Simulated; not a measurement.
ZrAs

Input file:

```
crystal:
  lattice:
    - [3.804, 0.0, 0.0]
    - [-1.902, 3.294360636, 0.0]
    - [0.0, 0.0, 12.867]
  atoms:
    - { symbol: Zr, position: [0.3333333333, 0.6666666667, 0.117] }
    - { symbol: Zr, position: [0.6666666667, 0.3333333333, 0.617] }
    - { symbol: Zr, position: [0.3333333333, 0.6666666667, 0.383] }
    - { symbol: Zr, position: [0.6666666667, 0.3333333333, 0.883] }
    - { symbol: As, position: [0.0, 0.0, 0.0] }
    - { symbol: As, position: [0.0, 0.0, 0.5] }
    - { symbol: As, position: [0.6666666667, 0.3333333333, 0.25] }
    - { symbol: As, position: [0.3333333333, 0.6666666667, 0.75] }
basis:
  ecutwfc: 420
kpoints:
  mp_grid: { grid: [12, 12, 4] }
hamiltonian:
  xc: pbe
scf:
  occupations: { method: gaussian, width: 0.1 }
output:
  forces: true
  stress: true
  eigenvalues: true
  write_density: true
  write_potential: true
  elf: true
  volumetric_format: npy
relax:
  adjacent_minimum: "off"
  f_tol: 0.005
  max_steps: 80
  cell: { stress_tol: 0.05 }
```

Command:

```sh
dft run input.yaml --threads 4 --pin off --max-ram 10240MiB --backend cpu --events-out ev --progress --plain --runs-dir out
```

Below, planes, directions and counts refer to the conventional cell (a = 3.83 Å, b = 3.83 Å, c = 12.95 Å, α = 90.00°, β = 90.00°, γ = 120.00°).

The fields are those of the relaxed geometry.

Space group P6₃/mmc.

All numbers below come from an electronic-structure code, DFT PBE, scalar-relativistic, plane waves, PAW.

Core electrons are frozen (PAW), and the valence fields are smoothed inside the atomic spheres.

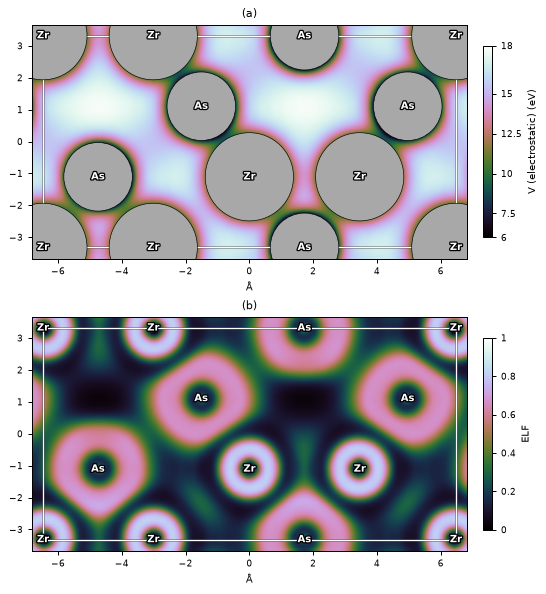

Figure 1. (a) electrostatic potential energy of an electron; (b) ELF on the (110) plane of the conventional cell. Grey discs cover the atomic cores in the potential map.

Interpret the plot.

Answer. The section cuts through Zr and As sites. Zr–As (2.68 Å): the ELF is about 0.35 at the midpoint. Zr–As (2.81 Å): the ELF is about 0.40 at the midpoint. The features right at Zr lie inside the PAW spheres, where the map follows smoothed inner orbitals and isn't to be read closely. Outside the cores the potential energy rises away from the atoms and is highest about 2.2 Å from the nearest atoms; its zero is arbitrary.

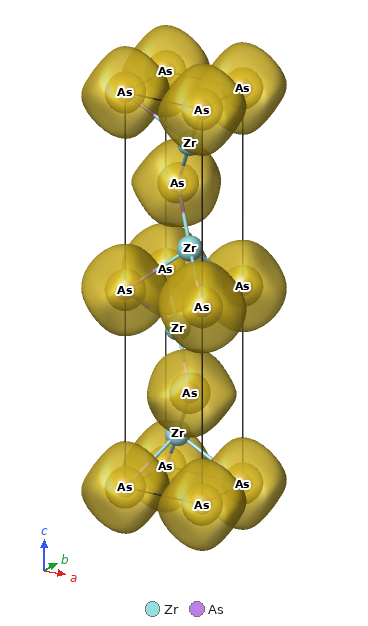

Figure 2. Isosurface of the electron localisation function at 0.55 (yellow), seen slightly off an axis. Only the valence region is drawn (cores and ρ < 0.01 e/Å³ removed). Sticks mark near contacts.

Describe the localisation domains.

Answer. The ELF exceeds this value in four regions wrapped around As (the valence shell of each), counted in one cell of 8 atoms. Regions shared between cells count once.

Does the calculation give a band gap?

Answer. It is metallic or semimetallic at this level of theory: no gap opens.

Timing: the PBE cell relaxation behind this (8 atoms in its input) needed 40 s of wall time on 4 threads (processor not recorded). The program was a development build.
